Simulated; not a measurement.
**The self-interstitial O_i (4-fold void) in ThSiO4 (I4_1/amd) at charge −1**

Wanted: the geometry of O_i (4-fold void) at charge −1 in ThSiO4 (I4_1/amd), and the states that it brings. We take a cell of 48 host atoms with 1 O put in.

Program: an electronic-structure code. Level of theory: plane-wave PAW DFT, PBEsol; relaxation and single points of a defect supercell at fixed charge in a uniform background. Results are calculated unless marked as measured.

## (1) Starting point

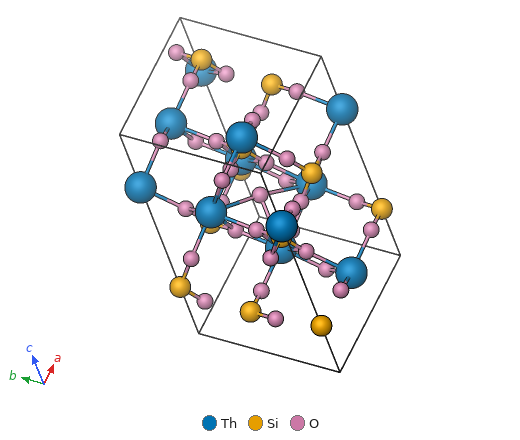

Start, viewed from a free direction; thorium blue, silicon orange, oxygen pink. Bonds to atoms that aren't drawn are left out. Some periodic images of atoms are drawn too.

The cell holds 49 atoms: 8 Th, 8 Si and 33 O. Cell: a = 9.515 Å, b = 9.515 Å, c = 10.083 Å, α = 58.0°, β = 58.0°, γ = 64.0°. It derives from ThSiO4 (space group I4_1/amd). Nearest the centre at fractional (0.750, 0.750, 0.516): O49 at 0.00 Å, O24 at 2.01 Å, O43 at 2.01 Å, O32 at 2.01 Å, O35 at 2.01 Å, Si12 at 2.36 Å, Th4 at 2.68 Å, O18 at 2.90 Å. The cell carries charge −1.

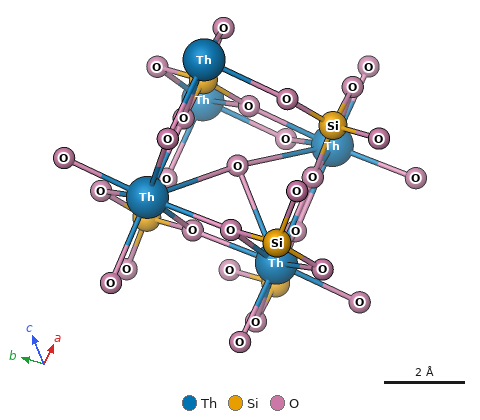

The atoms within 5 Å of the centre.

Screening for the image-charge correction: ε∞ = (3.70, 3.70, 3.93), ε0 = (13.47, 13.47, 11.97), computed on the host (DFPT, PBEsol).

The cell's shortest repeat is 9.5 Å.

The run is spin-polarised, with the moment locked to 1 μB.

## (2) Relaxing the atoms, PBEsol

Random displacements of about 0.05 Å break the site symmetry at the start, so that the relaxation can reach a distorted minimum if there is one. Forces are taken at one point at (¼, ¼, ¼). The cell holds 1 electron more than the neutral one, with a uniform background that keeps it neutral on the whole. The electron count is odd, so at least one spin is unpaired; this run locks the moment at 1 μB.

qm1_M1.relax/input.yaml reads:

```yaml
crystal:
  lattice:
    - [0.0, 7.12975487, 6.30160584]
    - [7.12975487, 0.0, 6.30160584]
    - [7.12975487, 7.12975487, 0.0]
  atoms:
    - { symbol: Th, position: [0.0, 0.0, 0.5] }
    - { symbol: Th, position: [0.25, 0.25, 0.75] }
    - { symbol: Th, position: [0.5, 0.5, 0.0] }
    - { symbol: Th, position: [0.75, 0.75, 0.25] }
    - { symbol: Th, position: [0.125, 0.625, 0.375] }
    - { symbol: Th, position: [0.375, 0.875, 0.625] }
    - { symbol: Th, position: [0.625, 0.125, 0.875] }
    - { symbol: Th, position: [0.875, 0.375, 0.125] }
    - { symbol: Si, position: [0.0, 0.0, 0.0] }
    - { symbol: Si, position: [0.25, 0.25, 0.25] }
    - { symbol: Si, position: [0.5, 0.5, 0.5] }
    - { symbol: Si, position: [0.75, 0.75, 0.75] }
    - { symbol: Si, position: [0.125, 0.625, 0.875] }
    - { symbol: Si, position: [0.375, 0.875, 0.125] }
    - { symbol: Si, position: [0.625, 0.125, 0.375] }
    - { symbol: Si, position: [0.875, 0.375, 0.625] }
    - { symbol: O, position: [0.24484005, 0.42207044, 0.25515995] }
    - { symbol: O, position: [0.49484005, 0.67207044, 0.50515995] }
    - { symbol: O, position: [0.74484005, 0.92207044, 0.75515995] }
    - { symbol: O, position: [0.99484005, 0.17207044, 0.00515995] }
    - { symbol: O, position: [0.11984005, 0.79707044, 0.70292956] }
    - { symbol: O, position: [0.36984005, 0.04707044, 0.95292956] }
    - { symbol: O, position: [0.61984005, 0.29707044, 0.20292956] }
    - { symbol: O, position: [0.86984005, 0.54707044, 0.45292956] }
    - { symbol: O, position: [0.04707044, 0.36984005, 0.63015995] }
    - { symbol: O, position: [0.29707044, 0.61984005, 0.88015995] }
    - { symbol: O, position: [0.54707044, 0.86984005, 0.13015995] }
    - { symbol: O, position: [0.79707044, 0.11984005, 0.38015995] }
    - { symbol: O, position: [0.17207044, 0.99484005, 0.82792956] }
    - { symbol: O, position: [0.42207044, 0.24484005, 0.07792956] }
    - { symbol: O, position: [0.67207044, 0.49484005, 0.32792956] }
    - { symbol: O, position: [0.92207044, 0.74484005, 0.57792956] }
    - { symbol: O, position: [0.07792956, 0.25515995, 0.24484005] }
    - { symbol: O, position: [0.32792956, 0.50515995, 0.49484005] }
    - { symbol: O, position: [0.57792956, 0.75515995, 0.74484005] }
    - { symbol: O, position: [0.82792956, 0.00515995, 0.99484005] }
    - { symbol: O, position: [0.20292956, 0.88015995, 0.29707044] }
    - { symbol: O, position: [0.45292956, 0.13015995, 0.54707044] }
    - { symbol: O, position: [0.70292956, 0.38015995, 0.79707044] }
    - { symbol: O, position: [0.95292956, 0.63015995, 0.04707044] }
    - { symbol: O, position: [0.13015995, 0.45292956, 0.86984005] }
    - { symbol: O, position: [0.38015995, 0.70292956, 0.11984005] }
    - { symbol: O, position: [0.63015995, 0.95292956, 0.36984005] }
    - { symbol: O, position: [0.88015995, 0.20292956, 0.61984005] }
    - { symbol: O, position: [0.00515995, 0.82792956, 0.17207044] }
    - { symbol: O, position: [0.25515995, 0.07792956, 0.42207044] }
    - { symbol: O, position: [0.50515995, 0.32792956, 0.67207044] }
    - { symbol: O, position: [0.75515995, 0.57792956, 0.92207044] }
  supercell: [1, 1, 1]
  defects: [{ interstitial: { symbol: O, position: [0.75, 0.75, 0.515796] } }]
total_charge: -1
basis:
  ecutwfc: 420
  xc_grid: 2
hamiltonian:
  xc: pbesol
kpoints:
  mp_grid: { grid: [1, 1, 1], shift: [0.25, 0.25, 0.25] }
magnetization:
  spin_polarized: true
  initial_magnetization: 1
  spin_locking: { lock_magnetization: hard }
scf:
  occupations: { method: fixed }
  max_iter: 100
output:
  forces: true
  charged_corrections: { epsilon: [3.7, 3.7, 3.93], static_epsilon: [13.47, 13.47, 11.97] }
relax:
  f_tol: 0.02
  max_steps: 80
  random_displacement: { amplitude: 0.05, seed: 1695 }
checkpoint:
  write: "../qm1_M1.relax.run"
  compress: false
  write_wavefunctions: true
  write_every: 100000
```

The run is started by

```sh
dft run input.yaml --threads 4 --pin off --max-ram 7536MiB --backend cpu --events-out ev --progress --plain --runs-dir out
```

Numbers of over 12 decimals in the logs are rounded to 6 here.

The log of the run:

```text
[... repeated set-up lines and file paths are left out, and long positions are rounded to six places ...]
Engine: dft, aarch64-unknown-linux-gnu
Pseudopotentials: kind: paw
Pseudopotential: Th, paw, valence charge 12, recommended cutoff 420 eV (normal), Th.paw
Pseudopotential: Si, paw, valence charge 4, recommended cutoff 420 eV (normal), Si.paw
Pseudopotential: O, paw, valence charge 6, recommended cutoff 420 eV (normal), O.paw
Functional definition: PBEsol
  exchange = pbesol_x
  correlation = pbesol_c
Crystal: 49 atoms, lattice volume = 640.664 Å³
Basis set: ecut = 420 eV, 12505 PW (Γ), exchange–correlation on 128×128×144 points (8 copies of the dense FFT grid, shifted against one another)
Bands: 213, of which v1, the nominal top of the filled ones, is band 164 counted from 1 (163 counted from 0)
Symmetry: 1 space group operations
k-points: 1
Non-local potential: Th, projectors of the file, l = 0: 3, l = 1: 2, l = 2: 2, l = 3: 3
Non-local potential: Si, projectors of the file, l = 0: 2, l = 1: 2, l = 2: 2
Non-local potential: O, projectors of the file, l = 0: 2, l = 1: 2, l = 2: 1
PAW form: soft (Blöchl's): semilocal exchange-correlation on the pseudo side does not see the compensation charge
PAW frozen core: Th, regenerated for the run's functional, and the local potential with it (the file was generated under x = pbe(κ = 0.804, μ = 0.219515), c = pbe(β = 0.066725))
PAW frozen core: Si, regenerated for the run's functional, and the local potential with it (the file was generated under x = pbe(κ = 0.804, μ = 0.219515), c = pbe(β = 0.066725))
PAW frozen core: O, regenerated for the run's functional, and the local potential with it (the file was generated under x = pbe(κ = 0.804, μ = 0.219515), c = pbe(β = 0.066725))
PAW one-centre angular grid: Th, 590 points (default); XC on 64 Gauss nodes
PAW one-centre angular grid: Si, 110 points (default); XC on 64 Gauss nodes
PAW one-centre angular grid: O, 110 points (default); XC on 64 Gauss nodes
Initial density: superposition of atomic densities (chi_scale 0.1, normalization cell, long waves kept (reshape's long-wave potential 0.10 eV rms))
Starting moments: Σ|m| = 1 μB on 49 of 49 sites
Initial wavefunctions: pseudopotential atomic-orbital guess
Functional: x = pbesol(κ = 0.804, μ = 0.123457), c = pbesol(β = 0.046)
SCF iter   1: F=—  HF=-128006.539078 eV  |F-HF|=—  |Δ(HF+E_count)|=         —  Δρ=4.36e-2 (↑4.36e-2 ↓4.16e-2)  dr2=8.59e1  dr2_m=2.04e-1  M=1.000 μB ∫|m|=1.047 μB  β_m=0.30  ethr=3.10e-3  ⟨swp⟩=3.0  Hψ=1380  notcnv=0  defer=76
preconditioner: auto → Resta (q_TF=auto, 2.439 Å⁻¹)  ε∞=5.8  [insulator: Δε(μ)=0.061 eV  Ē_g=11.848 eV  n_scr=160 (ndim 8)  ℏωp=25.9 eV  f_vac=0.000  ε∞_Penn≈5.8]
spin=Collinear: Resta preconditioning applied to the charge; magnetization (m = ρ↑ − ρ↓) channel mixes plain (no charge-response kernel on spin).
SCF iter   2: F=—  HF=-127998.253160 eV  |F-HF|=—  |Δ(HF+E_count)|=    8.29e0  Δρ=3.27e-2 (↑3.27e-2 ↓2.62e-2)  dr2=2.60e1  dr2_m=6.82e-1  M=1.000 μB ∫|m|=1.053 μB  β_m=0.34  ethr=3.10e-3  ⟨swp⟩=3.5  Hψ=723  notcnv=0  defer=85
SCF iter   3: F=—  HF=-127994.390349 eV  |F-HF|=—  |Δ(HF+E_count)|=    3.86e0  Δρ=1.89e-2 (↑1.89e-2 ↓1.85e-2)  dr2=1.00e1  dr2_m=4.45e-1  M=1.000 μB ∫|m|=1.061 μB  β_m=0.56  ethr=3.10e-3  ⟨swp⟩=3.5  Hψ=679  notcnv=0  defer=83
SCF iter   4: F=—  HF=-127993.056189 eV  |F-HF|=—  |Δ(HF+E_count)|=    1.33e0  Δρ=9.57e-3 (↑9.42e-3 ↓9.57e-3)  dr2=3.11e0  dr2_m=3.50e-2  M=1.000 μB ∫|m|=1.114 μB  β_m=0.56  ethr=3.06e-3  ⟨swp⟩=5.5  Hψ=727  notcnv=0  defer=86
SCF iter   5: F=—  HF=-127992.463081 eV  |F-HF|=—  |Δ(HF+E_count)|=   5.93e-1  Δρ=3.88e-3 (↑3.88e-3 ↓3.19e-3)  dr2=5.82e-1  dr2_m=7.70e-3  M=1.000 μB ∫|m|=1.186 μB  β_m=0.58  ethr=9.52e-4  ⟨swp⟩=4.5  Hψ=615  notcnv=0  defer=95
SCF iter   6: F=—  HF=-127992.402119 eV  |F-HF|=—  |Δ(HF+E_count)|=   6.10e-2  Δρ=2.99e-3 (↑2.99e-3 ↓1.41e-3)  dr2=1.97e-1  dr2_m=1.11e-2  M=1.000 μB ∫|m|=1.192 μB  β_m=0.79  ethr=1.78e-4  ⟨swp⟩=6.5  Hψ=661  notcnv=0  defer=95
SCF iter   7: F=—  HF=-127992.389869 eV  |F-HF|=—  |Δ(HF+E_count)|=   1.23e-2  Δρ=7.39e-4 (↑7.26e-4 ↓7.39e-4)  dr2=1.11e-2  dr2_m=3.57e-4  M=1.000 μB ∫|m|=1.171 μB  β_m=0.74  ethr=6.04e-5  ⟨swp⟩=7.0  Hψ=556  notcnv=0  defer=95
SCF iter   8: F=—  HF=-127992.389128 eV  |F-HF|=—  |Δ(HF+E_count)|=   7.41e-4  Δρ=3.55e-4 (↑2.53e-4 ↓3.55e-4)  dr2=1.43e-3  dr2_m=1.31e-4  M=1.000 μB ∫|m|=1.163 μB  β_m=0.77  ethr=3.40e-6  ⟨swp⟩=3.5  Hψ=921  notcnv=0  defer=95
SCF iter   9: F=—  HF=-127992.390068 eV  |F-HF|=—  |Δ(HF+E_count)|=   9.40e-4  Δρ=1.06e-4 (↑8.42e-5 ↓1.06e-4)  dr2=1.90e-4  dr2_m=1.34e-5  M=1.000 μB ∫|m|=1.160 μB  β_m=0.80  ethr=4.36e-7  ⟨swp⟩=2.0  Hψ=677  notcnv=0  defer=95
SCF iter  10: F=—  HF=-127992.390105 eV  |F-HF|=—  |Δ(HF+E_count)|=   3.69e-5  Δρ=4.81e-5 (↑4.44e-5 ↓4.81e-5)  dr2=4.40e-5  dr2_m=6.81e-7  M=1.000 μB ∫|m|=1.159 μB  β_m=0.74  ethr=5.80e-8  ⟨swp⟩=3.0  Hψ=600  notcnv=0  defer=95
SCF iter  11: F=-127992.390107 eV  HF=-127992.390106 eV  |F-HF|=2.64e-7  |Δ(HF+E_count)|=   1.34e-6  Δρ=1.54e-5 (↑1.49e-5 ↓1.54e-5)  dr2=5.00e-6  dr2_m=6.93e-8  M=1.000 μB ∫|m|=1.159 μB  ethr=3.06e-9  ⟨swp⟩=3.0  Hψ=1414  notcnv=0
SCF 1 converged in 11 iterations: F = -127992.390107 eV  dr2 = 5.00e-6
  greatest PAW one-centre occupation: 0.980 electrons in one spin orbital (limit 2), on the Th atom at site 7 (counted from 0), in its partial waves of l = 0
relax step   1: F+E_penalty+E_count = -127992.39010669 eV  Δ(F+E_penalty+E_count) = +0.000e0 eV  max|allowed force component| = 3.742e0 eV/Å  Δτ_max = 0.0000 Å  (11 SCF iters, dr2 threshold 1.00e-5 eV, accepted)
[... the SCF cycles and remarks between the steps are left out from here to the last step ...]
relax step   2: F+E_penalty+E_count = -127995.43316407 eV  Δ(F+E_penalty+E_count) = -3.043e0 eV  max|allowed force component| = 2.304e0 eV/Å  Δτ_max = 0.1948 Å  (6 SCF iters, dr2 threshold 1.00e-4 eV, accepted)
relax step   3: F+E_penalty+E_count = -127996.53013744 eV  Δ(F+E_penalty+E_count) = -1.097e0 eV  max|allowed force component| = 5.962e-1 eV/Å  Δτ_max = 0.2000 Å  (6 SCF iters, dr2 threshold 1.00e-4 eV, accepted)
relax step   4: F+E_penalty+E_count = -127996.64878425 eV  Δ(F+E_penalty+E_count) = -1.186e-1 eV  max|allowed force component| = 5.087e-1 eV/Å  Δτ_max = 0.2000 Å  (7 SCF iters, dr2 threshold 2.38e-5 eV, accepted)
relax step   5: F+E_penalty+E_count = -127996.76213181 eV  Δ(F+E_penalty+E_count) = -1.133e-1 eV  max|allowed force component| = 4.087e-1 eV/Å  Δτ_max = 0.2000 Å  (7 SCF iters, dr2 threshold 1.73e-5 eV, accepted)
relax step   6: F+E_penalty+E_count = -127996.82972370 eV  Δ(F+E_penalty+E_count) = -6.759e-2 eV  max|allowed force component| = 3.361e-1 eV/Å  Δτ_max = 0.1937 Å  (7 SCF iters, dr2 threshold 1.00e-4 eV, accepted)
relax step   7: F+E_penalty+E_count = -127996.86699912 eV  Δ(F+E_penalty+E_count) = -3.728e-2 eV  max|allowed force component| = 2.941e-1 eV/Å  Δτ_max = 0.2000 Å  (7 SCF iters, dr2 threshold 7.29e-5 eV, accepted)
relax step   8: F+E_penalty+E_count = -127996.91436292 eV  Δ(F+E_penalty+E_count) = -4.736e-2 eV  max|allowed force component| = 5.052e-1 eV/Å  Δτ_max = 0.1588 Å  (6 SCF iters, dr2 threshold 5.85e-5 eV, accepted)
relax step   9: F+E_penalty+E_count = -127996.97847273 eV  Δ(F+E_penalty+E_count) = -6.411e-2 eV  max|allowed force component| = 4.616e-1 eV/Å  Δτ_max = 0.1952 Å  (6 SCF iters, dr2 threshold 1.00e-4 eV, accepted)
relax step  10: F+E_penalty+E_count = -127997.01592198 eV  Δ(F+E_penalty+E_count) = -3.745e-2 eV  max|allowed force component| = 3.391e-1 eV/Å  Δτ_max = 0.0881 Å  (6 SCF iters, dr2 threshold 1.00e-4 eV, accepted)
relax step  11: F+E_penalty+E_count = -127997.08232953 eV  Δ(F+E_penalty+E_count) = -6.641e-2 eV  max|allowed force component| = 1.219e-1 eV/Å  Δτ_max = 0.2000 Å  (6 SCF iters, dr2 threshold 6.20e-5 eV, accepted)
relax step  12: F+E_penalty+E_count = -127997.08464886 eV  Δ(F+E_penalty+E_count) = -2.319e-3 eV  max|allowed force component| = 3.406e-2 eV/Å  Δτ_max = 0.0242 Å  (6 SCF iters, dr2 threshold 1.92e-6 eV, accepted)
SCF iter   1: F=—  HF=-127997.084002 eV  |F-HF|=—  |Δ(HF+E_count)|=         —  Δρ=2.70e-4 (↑1.41e-4 ↓2.70e-4)  dr2=2.20e-4  dr2_m=1.67e-4  M=1.000 μB ∫|m|=1.128 μB  β_m=0.30  ethr=6.29e-7  ⟨swp⟩=5.0  Hψ=860  notcnv=0  defer=95
SCF iter   2: F=—  HF=-127997.084039 eV  |F-HF|=—  |Δ(HF+E_count)|=   3.71e-5  Δρ=1.92e-4 (↑1.05e-4 ↓1.92e-4)  dr2=1.11e-4  dr2_m=8.90e-5  M=1.000 μB ∫|m|=1.128 μB  β_m=0.65  ethr=6.74e-8  ⟨swp⟩=1.5  Hψ=566  notcnv=0  defer=94
SCF iter   3: F=—  HF=-127997.084092 eV  |F-HF|=—  |Δ(HF+E_count)|=   5.25e-5  Δρ=4.55e-5 (↑2.59e-5 ↓4.55e-5)  dr2=2.61e-5  dr2_m=1.53e-6  M=1.000 μB ∫|m|=1.128 μB  β_m=0.55  ethr=3.40e-8  ⟨swp⟩=2.0  Hψ=651  notcnv=0  defer=92
SCF iter   4: F=—  HF=-127997.084828 eV  |F-HF|=—  |Δ(HF+E_count)|=   7.36e-4  Δρ=7.91e-6 (↑7.91e-6 ↓7.73e-6)  dr2=1.14e-6  dr2_m=4.22e-8  M=1.000 μB ∫|m|=1.128 μB  β_m=0.63  ethr=7.97e-9  ⟨swp⟩=2.5  Hψ=652  notcnv=0  defer=92
SCF iter   5: F=—  HF=-127997.084828 eV  |F-HF|=—  |Δ(HF+E_count)|=   1.24e-7  Δρ=4.54e-6 (↑3.21e-6 ↓4.54e-6)  dr2=3.23e-7  dr2_m=1.51e-8  M=1.000 μB ∫|m|=1.128 μB  β_m=0.67  ethr=3.49e-10  ⟨swp⟩=2.0  Hψ=651  notcnv=0  defer=92
SCF iter   6: F=-127997.084828 eV  HF=-127997.084828 eV  |F-HF|=3.06e-10  |Δ(HF+E_count)|=   4.44e-8  Δρ=1.18e-6 (↑1.15e-6 ↓1.18e-6)  dr2=3.79e-8  dr2_m=8.64e-10  M=1.000 μB ∫|m|=1.128 μB  ethr=3.06e-11  ⟨swp⟩=4.0  Hψ=1108  notcnv=0
SCF 13 converged in 6 iterations: F = -127997.084828 eV  dr2 = 3.79e-8
relax step  13: F+E_penalty+E_count = -127997.08482827 eV  Δ(F+E_penalty+E_count) = -1.794e-4 eV  max|allowed force component| = 5.288e-3 eV/Å  Δτ_max = 0.0054 Å  (6 SCF iters, accepted)
NSCF: frozen V_eff on 1 k-points
the band table was solved once a step of the walk had ended and its energy, with any forces and stress, was formed, with the checks that follow a solve (2150 applications of the Hamiltonian). They found nothing against the state; [...]
SCF converged after 6 iterations
Stability checked in part: among states of this total moment the steps that led to this state did not find it unstable. No probe was made; neither looks for a lower state of another moment (fixed_total_moment; see scf.lower_state_search)
Magnetization: 1.0000 μB (164.0000 up, 163.0000 down)
Absolute magnetization: 1.1300 μB (∫|ρ↑−ρ↓|, with the PAW one-centre terms)
Spin contamination: 0.0042 ħ² per cell (⟨S²⟩ above its minimum at these occupations)
Per-site moments (μB) at R_I (Å): [(0.000337688, 0.969496), (-0.000234977, 0.975901), (0.00015435, 0.970242), [... 46 left out ...]
Free energy (F): -127997.084828 eV
Harris-Foulkes:  -127997.084828 eV  (|F-HF|=3.06e-10)
Internal energy: -127997.084828 eV  (E = F + TS)
E sigma→0 (E₀):  -127997.084828 eV
Fermi energy:    8.832398 (↑ 8.832398, ↓ 8.050048) eV
--- Per-component energies (eV) ---
  E_band       = -327.090409
  E_kinetic    = 8029.248579
  E_local      = -15637.244101  (includes V_loc(G=0)·N_el)
  E_nonlocal   = 3058.013429
  E_hartree    = 5375.351625
  E_xc         = -5975.973847
  E_vxc        = -4940.729069  (∫ρ·V_xc dr)
  E_paw        = -104015.906015  (= ΣΔE_a)
  E_vpaw       = -1587.162418  (= ΣTr[D̂ρ^β])
  E_aug_tail   = 0.081533  (compensation charges beyond the density's cutoff)
  E_ewald      = -18833.171647
  E_core_change = 2.515615  (= ΣΔE_core)
  E_smearing   = -0.000000  (= −TS)
  E_closure    = -0.000000  (closes the sum)
  E_deformation_potential = -17.713226  (in the stress; not in F)
  Σ components = -127997.084828   (vs F -127997.084828, Δ=0.00e0)
--- Forces (eV/Å), atoms counted from 1 ---
  atom   1  Th    -0.00007319    -0.00050719    -0.00155366
  atom   2  Th     0.00073509    -0.00346247    -0.00142076
  [... 1 atom left out ...]
  atom   4  Th    -0.00151143     0.00510050     0.00276810
  [... 7 atoms left out ...]
  atom  12  Si    -0.00172903     0.00093323     0.00147996
  [... 3 atoms left out ...]
  atom  16  Si    -0.00345303    -0.00460019     0.00328168
  [... 1 atom left out ...]
  atom  18  O     -0.00048181    -0.00032376    -0.00029627
  [... 5 atoms left out ...]
  atom  24  O      0.00103605    -0.00067593     0.00528754
  [... 7 atoms left out ...]
  atom  32  O     -0.00115070    -0.00137711     0.00055564
  [... 2 atoms left out ...]
  atom  35  O      0.00138412    -0.00058576     0.00035677
  [... 7 atoms left out ...]
  atom  43  O      0.00006162    -0.00047187     0.00086269
  [... 1 atom left out ...]
  atom  45  O     -0.00052639     0.00079740    -0.00179360
  [... 3 atoms left out ...]
  atom  49  O      0.00360777    -0.00056930     0.00260033
  max |Σ_I F_I| component: 2.26e-5 eV/Å
--- Charged-cell corrections in eV (Makov–Payne, q = -1.000 e, ε = [13.470, 13.470, 11.970]) ---
  F (periodic)     = -127997.084828  (uncorrected; the corrections below are reported, never added to it)
  E_corr1          = +0.186262  (monopole, q²α_M/2ε̄L, of the cell on which ε is isotropic)
  F Makov-Payne    = -127996.898567  (F + E_corr1; no measured alignment; for a localised charge, not one spread in a band: unchecked)
  no potential alignment in this run, which stands beside a crystal: run the host's input off dft write-host-input, and read the two finished runs by dft place-levels (neither reads a slab, a wire or a sheet, whose cell leaves a vacuum)
--- Band table (eV) ---
  k-point 0 ↑: bands = ["-28.8129", "-28.8074", "-28.7393", "-28.6917", [... 205 left out ...] "13.9273", "13.9367", "13.9561", "13.9748"]
  k-point 0 ↓: bands = ["-28.8130", "-28.8075", "-28.7396", "-28.6935", [... 205 left out ...] "13.9279", "13.9384", "13.9570", "13.9750"]
--- Relaxed structure (13 steps of the walk, 13 accepted, 0 SCFs on fresh bases) ---
  F+E_penalty+E_count = -127997.08482827 eV   max|allowed force component| = 5.288e-3 eV/Å
  atoms:
    - { symbol: Th, position: [0.000437, 0.005099, 0.504370] }
    - { symbol: Th, position: [0.240868, 0.258536, 0.747238] }
    [... 1 atom left out ...]
    - { symbol: Th, position: [0.748500, 0.748677, 0.257017] }
    [... 7 atoms left out ...]
    - { symbol: Si, position: [0.753414, 0.753139, 0.753533] }
    [... 3 atoms left out ...]
    - { symbol: Si, position: [0.862846, 0.399805, 0.605726] }
    [... 1 atom left out ...]
    - { symbol: O, position: [0.483579, 0.679300, 0.504040] }
    [... 5 atoms left out ...]
    - { symbol: O, position: [0.938175, 0.487099, 0.379853] }
    [... 7 atoms left out ...]
    - { symbol: O, position: [0.931710, 0.750710, 0.586766] }
    [... 2 atoms left out ...]
    - { symbol: O, position: [0.577933, 0.763560, 0.749900] }
    [... 7 atoms left out ...]
    - { symbol: O, position: [0.625751, 0.960913, 0.369529] }
    [... 1 atom left out ...]
    - { symbol: O, position: [0.001396, 0.836508, 0.169648] }
    [... 3 atoms left out ...]
    - { symbol: O, position: [0.799248, 0.625313, 0.518960] }
```

Wall time 2 min (4 threads of Arm Neoverse V2, shared host); peak memory 1.9 GiB.

[end of part 1 of 2]

[Logs are printed without paths, hosts, clocks, repeated set-up lines and the standing remarks that a program may print on its own settings, such as how far it seeks lower states.]

[Hosts, paths, dates, database ids (printed as entryN), source tags and the programs' standing remarks are cut or masked in the printed files.]

[A defect's name tells the site on which it was built; relaxed atoms can leave that site.]

[For some hosts the program warned that the k-mesh of the response run may be too coarse for force constants and the static dielectric constant; such warnings are not shown here.]
